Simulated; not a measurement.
# ClH3O3Sn: one molecule under many settings, part 2 of 2

Gaussian basis; the settings change from run to run.

## 7. BHLYP/STO-3G

Set apart from the defaults: atoms shaken by 0.03 Å.

Input file in.yaml:

```yaml
crystal:
  periodic: [false, false, false]
  atoms:
    - {symbol: O, position_ang: [-0.953967, 0.893019, 1.276595]}
    - {symbol: Sn, position_ang: [0.003310, 0.059959, -0.229677]}
    - {symbol: O, position_ang: [1.706363, -0.562545, 0.385265]}
    - {symbol: O, position_ang: [-0.934046, -1.514994, -0.904190]}
    - {symbol: Cl, position_ang: [0.015558, 1.623429, -1.927309]}
    - {symbol: H, position_ang: [-1.447899, 1.682099, 0.988637]}
    - {symbol: H, position_ang: [2.090343, 0.053849, 1.123142]}
    - {symbol: H, position_ang: [-0.435023, -2.327109, -0.729366]}
basis:
  gaussian: {orbitals: STO-3G}
hamiltonian: {xc: {name: BHLYP}}
output: {forces: true}
```

On the command line:

```bash
$ dft run in.yaml --threads 4 --pin off --events-out ev --progress --plain --max-ram 10444MiB
```

Log, cut to the lines that bear on the results:

```text
Functional definition: BHLYP
  name "BHLYP"
  cite "Becke, J. Chem. Phys. 98, 1372 (1993) doi:10.1063/1.464304"
  cite "Becke, Phys. Rev. A 38, 3098 (1988) doi:10.1103/PhysRevA.38.3098"
  cite "Lee, Yang & Parr, Phys. Rev. B 37, 785 (1988) doi:10.1103/PhysRevB.37.785"
[...]
722 factors; integrals over basis functions are off by at most 3.9e-5 eV
[...]
mean field -180820.53270399 eV, -6645.0320123126 hartree, gradient 1.2e-5 eV, S^2 0.000000; 0 other end points of the search recorded, 0 dependent functions left out
[...]
reference -180820.53283491 eV, -6645.0320171237 hartree; 47, 47 occupied and 7, 7 virtual orbitals, 722 factors
Total energy: -180820.53283491 eV, -6645.0320171237 hartree
Atom 0 at    -0.953967     0.893019     1.276595 Å, force     1.410269    -1.930627     0.016877 eV/Å
Atom 1 at     0.003310     0.059959    -0.229677 Å, force    -1.135502    -0.363971     0.866631 eV/Å
Atom 2 at     1.706363    -0.562545     0.385265 Å, force     0.935722     0.779582     1.115903 eV/Å
Atom 3 at    -0.934046    -1.514994    -0.904190 Å, force    -1.060843     2.433313    -0.279081 eV/Å
Atom 4 at     0.015558     1.623429    -1.927309 Å, force     0.100316     0.071140    -0.133912 eV/Å
Atom 5 at    -1.447899     1.682099     0.988637 Å, force    -0.794169     1.348031    -0.811180 eV/Å
Atom 6 at     2.090343     0.053849     1.123142 Å, force    -0.837178    -0.841365    -1.269789 eV/Å
Atom 7 at    -0.435023    -2.327109    -0.729366 Å, force     1.381386    -1.496102     0.494551 eV/Å
Dipole moment:     0.158498    -0.156921     0.463664 e Å
```

It took 0.75 s on 4 threads of INTEL XEON PLATINUM 8581C at 2.10GHz, shared host.

Largest force 2.669 eV/Å, dipole 2.47 D.

## 8. PBE0/def2-SVP

Set apart from the defaults: atoms shaken by 0.03 Å, high accuracy, the search for lower states set to full.

Input file in.yaml:

```yaml
crystal:
  periodic: [false, false, false]
  atoms:
    - {symbol: O, position_ang: [-0.971134, 0.888350, 1.246046]}
    - {symbol: Sn, position_ang: [-0.056353, 0.108617, -0.247999]}
    - {symbol: O, position_ang: [1.736706, -0.497849, 0.394362]}
    - {symbol: O, position_ang: [-0.941864, -1.529517, -0.931092]}
    - {symbol: Cl, position_ang: [0.045539, 1.650404, -1.914220]}
    - {symbol: H, position_ang: [-1.422042, 1.701665, 0.975568]}
    - {symbol: H, position_ang: [2.107389, -0.001140, 1.065745]}
    - {symbol: H, position_ang: [-0.369465, -2.274233, -0.742750]}
basis:
  gaussian: {orbitals: def2-SVP}
hamiltonian: {xc: {name: PBE0}}
accuracy: high
scf: {lower_state_search: full}
output: {forces: true}
```

Launched as before.

Log, cut to the lines that bear on the results:

```text
Functional definition: PBE0
  name "PBE0"
  cite "Adamo & Barone, J. Chem. Phys. 110, 6158 (1999) doi:10.1063/1.478522"
  cite "Perdew, Burke & Ernzerhof, Phys. Rev. Lett. 77, 3865 (1996) doi:10.1103/PhysRevLett.77.3865"
  parent pbe
[...]
2246 factors; integrals over basis functions are off by at most 5.2e-9 eV
[...]
mean field -24526.61072632 eV, -901.3363194583 hartree, gradient 9.1e-8 eV, S^2 0.000000; 0 other end points of the search recorded, 0 dependent functions left out
[...]
reference -24526.61072926 eV, -901.3363195666 hartree; 33, 33 occupied and 68, 68 virtual orbitals, 2246 factors
Total energy: -24526.61072926 eV, -901.3363195666 hartree
Atom 0 at    -0.971134     0.888350     1.246046 Å, force    -0.662194     0.710180     0.735107 eV/Å
Atom 1 at    -0.056353     0.108617    -0.247999 Å, force     1.126255    -1.845777     0.057337 eV/Å
Atom 2 at     1.736706    -0.497849     0.394362 Å, force    -1.914335    -1.703085    -2.756623 eV/Å
Atom 3 at    -0.941864    -1.529517    -0.931092 Å, force     0.027818     0.813858     0.109719 eV/Å
Atom 4 at     0.045539     1.650404    -1.914220 Å, force     0.048804     0.694403    -0.746577 eV/Å
Atom 5 at    -1.422042     1.701665     0.975568 Å, force    -0.013417    -0.099438     0.180538 eV/Å
Atom 6 at     2.107389    -0.001140     1.065745 Å, force     1.141929     1.860709     2.356241 eV/Å
Atom 7 at    -0.369465    -2.274233    -0.742750 Å, force     0.245139    -0.430850     0.064258 eV/Å
Dipole moment:     0.092816     0.207935     0.223986 e Å
```

It took 3 s on 4 threads of INTEL XEON PLATINUM 8581C at 2.10GHz, shared host; peak memory 0.47 GiB.

Largest force 3.764 eV/Å, dipole 1.53 D.

## 9. rPW86-PBE/ANO-RCC-VTZP

Set apart from the defaults: charge -1, multiplicity 2, relativity set to scalar.

Input file in.yaml:

```yaml
crystal:
  periodic: [false, false, false]
  atoms:
    - {symbol: O, position_ang: [-0.969030, 0.897603, 1.251386]}
    - {symbol: Sn, position_ang: [-0.035069, 0.065539, -0.231443]}
    - {symbol: O, position_ang: [1.708573, -0.516751, 0.384845]}
    - {symbol: O, position_ang: [-0.916592, -1.527437, -0.881243]}
    - {symbol: Cl, position_ang: [0.060177, 1.616336, -1.933567]}
    - {symbol: H, position_ang: [-1.432445, 1.699785, 0.993992]}
    - {symbol: H, position_ang: [2.050365, 0.018275, 1.106879]}
    - {symbol: H, position_ang: [-0.373778, -2.310450, -0.746648]}
basis:
  gaussian: {orbitals: ANO-RCC-VTZP}
total_charge: -1
magnetization: {spin_polarized: true, initial_magnetization: 1}
hamiltonian: {xc: {name: rPW86-PBE}, pseudopotentials: {relativity: scalar}}
output: {forces: true}
```

Launched as before.

Log, cut to the lines that bear on the results:

```text
Functional definition: rPW86-PBE
  name "rPW86-PBE"
  cite "Murray, Lee & Langreth, J. Chem. Theory Comput. 5, 2754 (2009) doi:10.1021/ct900365q"
  cite "Perdew, Burke & Ernzerhof, Phys. Rev. Lett. 77, 3865 (1996) doi:10.1103/PhysRevLett.77.3865"
  parent pbe
[...]
1788 factors; their error is unknown
[...]
mean field -186897.70485580 eV, -6868.3639696363 hartree, gradient 3.9e-5 eV, S^2 0.750491; 2 other end points of the search recorded, 0 dependent functions left out
[...]
reference -186897.70498651 eV, -6868.3639744397 hartree; 48, 47 occupied and 186, 187 virtual orbitals, 1788 factors
Total energy: -186897.70498651 eV, -6868.3639744397 hartree
Relativity: scalar
Atom 0 at    -0.969030     0.897603     1.251386 Å, force    -0.900009     0.476945     2.105356 eV/Å
Atom 1 at    -0.035069     0.065539    -0.231443 Å, force     0.109166     0.040497     0.109465 eV/Å
Atom 2 at     1.708573    -0.516751     0.384845 Å, force     1.908847    -1.201766     0.243252 eV/Å
Atom 3 at    -0.916592    -1.527437    -0.881243 Å, force    -1.544304    -1.559447    -0.914209 eV/Å
Atom 4 at     0.060177     1.616336    -1.933567 Å, force     0.106413     1.841794    -2.049464 eV/Å
Atom 5 at    -1.432445     1.699785     0.993992 Å, force    -0.333562     0.560189    -0.151044 eV/Å
Atom 6 at     2.050365     0.018275     1.106879 Å, force     0.271360     0.420314     0.562914 eV/Å
Atom 7 at    -0.373778    -2.310450    -0.746648 Å, force     0.382090    -0.578525     0.093729 eV/Å
Dipole moment:     0.035394     0.151706    -0.011432 e Å
```

It took 15 s on 4 threads of INTEL XEON PLATINUM 8581C at 2.10GHz, shared host; peak memory 0.91 GiB.

Largest force 2.758 eV/Å, ⟨S²⟩ 0.750.

## 10. B97/def2-TZVPP

Set apart from the defaults: atoms shaken by 0.03 Å, high accuracy.

Input file in.yaml:

```yaml
crystal:
  periodic: [false, false, false]
  atoms:
    - {symbol: O, position_ang: [-0.987841, 0.898555, 1.254429]}
    - {symbol: Sn, position_ang: [-0.076633, 0.032882, -0.204574]}
    - {symbol: O, position_ang: [1.683263, -0.574511, 0.372010]}
    - {symbol: O, position_ang: [-0.932905, -1.521814, -0.889635]}
    - {symbol: Cl, position_ang: [0.032564, 1.656562, -1.900554]}
    - {symbol: H, position_ang: [-1.393687, 1.720419, 0.936269]}
    - {symbol: H, position_ang: [2.028872, -0.075604, 1.114644]}
    - {symbol: H, position_ang: [-0.354457, -2.308777, -0.694763]}
basis:
  gaussian: {orbitals: def2-TZVPP}
hamiltonian: {xc: {name: B97}}
accuracy: high
output: {forces: true}
```

The command is unchanged.

Log, cut to the lines that bear on the results:

```text
Functional definition: B97
  name "B97"
  cite "Becke, J. Chem. Phys. 107, 8554 (1997) doi:10.1063/1.475007"
[...]
      + integral(e_c_pw_opposite_spin*poly(b97_u_opposite, cos0, cos1, cos2))
3996 factors; integrals over basis functions are off by at most 5.1e-8 eV
[...]
mean field -24546.97323213 eV, -902.0846277449 hartree, gradient 6.1e-8 eV, S^2 0.000000; 0 other end points of the search recorded, 0 dependent functions left out
[...]
reference -24546.97323519 eV, -902.0846278572 hartree; 33, 33 occupied and 194, 194 virtual orbitals, 3996 factors
Total energy: -24546.97323519 eV, -902.0846278572 hartree
Atom 0 at    -0.987841     0.898555     1.254429 Å, force    -0.518796     0.644079     0.316005 eV/Å
Atom 1 at    -0.076633     0.032882    -0.204574 Å, force     0.811107     0.959668    -0.431098 eV/Å
Atom 2 at     1.683263    -0.574511     0.372010 Å, force     0.056619    -0.135299    -0.010190 eV/Å
Atom 3 at    -0.932905    -1.521814    -0.889635 Å, force     0.456761    -2.152137    -0.013842 eV/Å
Atom 4 at     0.032564     1.656562    -1.900554 Å, force    -0.010288    -0.187766     0.165482 eV/Å
Atom 5 at    -1.393687     1.720419     0.936269 Å, force     0.115150    -0.293027     0.264454 eV/Å
Atom 6 at     2.028872    -0.075604     1.114644 Å, force     0.057401     0.077482     0.086138 eV/Å
Atom 7 at    -0.354457    -2.308777    -0.694763 Å, force    -0.967954     1.086999    -0.376950 eV/Å
Dipole moment:     0.097317     0.016095     0.297798 e Å
```

Wall time 18 s (4 threads of INTEL XEON PLATINUM 8581C at 2.10GHz, shared host); peak memory 1.7 GiB.

Largest force 2.200 eV/Å, dipole 1.51 D.

## 11. The runs in one table

| level | charge | multiplicity | geometry | functions | energy (eV) | time |
| --- | --- | --- | --- | --- | --- | --- |
| MP2/ANO-RCC-VTZP | 0 | 1 | shaken | 234 | -186727.254 | 20 s |
| B2GP-PLYP/def2-TZVP | 1 | 2 | relaxed | 198 | -24521.258 | 62 s |
| BHLYP/x2c-TZVPPall | 0 | 1 | shaken | 237 | -186831.972 | 4.1 s |
| RPBE/STO-3G | 0 | 1 | relaxed | 54 | -180810.383 | 0.8 s |
| LC-wPBE/def2-TZVPP | 0 | 1 | relaxed | 227 | -24544.310 | 1.1 s |
| BHLYP/STO-3G | 0 | 1 | shaken | 54 | -180820.533 | 0.75 s |
| PBE0/def2-SVP | 0 | 1 | shaken | 101 | -24526.611 | 3 s |
| rPW86-PBE/ANO-RCC-VTZP | -1 | 2 | relaxed | 234 | -186897.705 | 15 s |
| B97/def2-TZVPP | 0 | 1 | shaken | 227 | -24546.973 | 18 s |

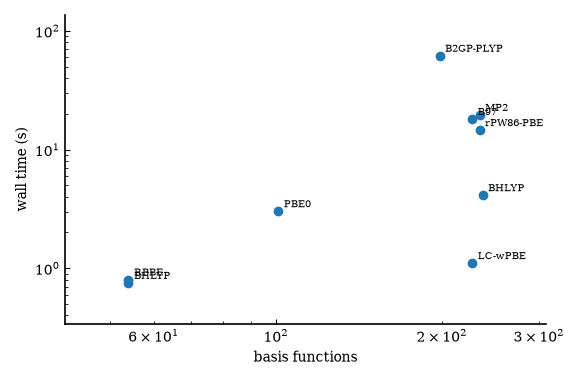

Wall time against the number of basis functions (shared host).

## 12. Outcome

What follows sums up all 2 parts.

```
                                         quantity                      value
                                             runs                          9
                                         quickest       BHLYP/STO-3G, 0.75 s
                                          slowest  B2GP-PLYP/def2-TZVP, 62 s
spread of total energies, same state and geometry                156266.1 eV
```

In words: Run time spans a factor of 82, from BHLYP/STO-3G to B2GP-PLYP/def2-TZVP. The jobs differ in tasks and options as well as level. The totals spread over 156266 eV; they can't be compared across methods or bases. At the PBE0-D4/def2-TZVP geometry and in the same state, the sound runs without point charges leave forces up to 4.15 eV/Å (RPBE/STO-3G), against 39.6 eV/Å where the atoms were moved.

Hardware for the timed runs behind this: 4 threads of Arm Neoverse V2. The machines were shared, and the program was a development build.
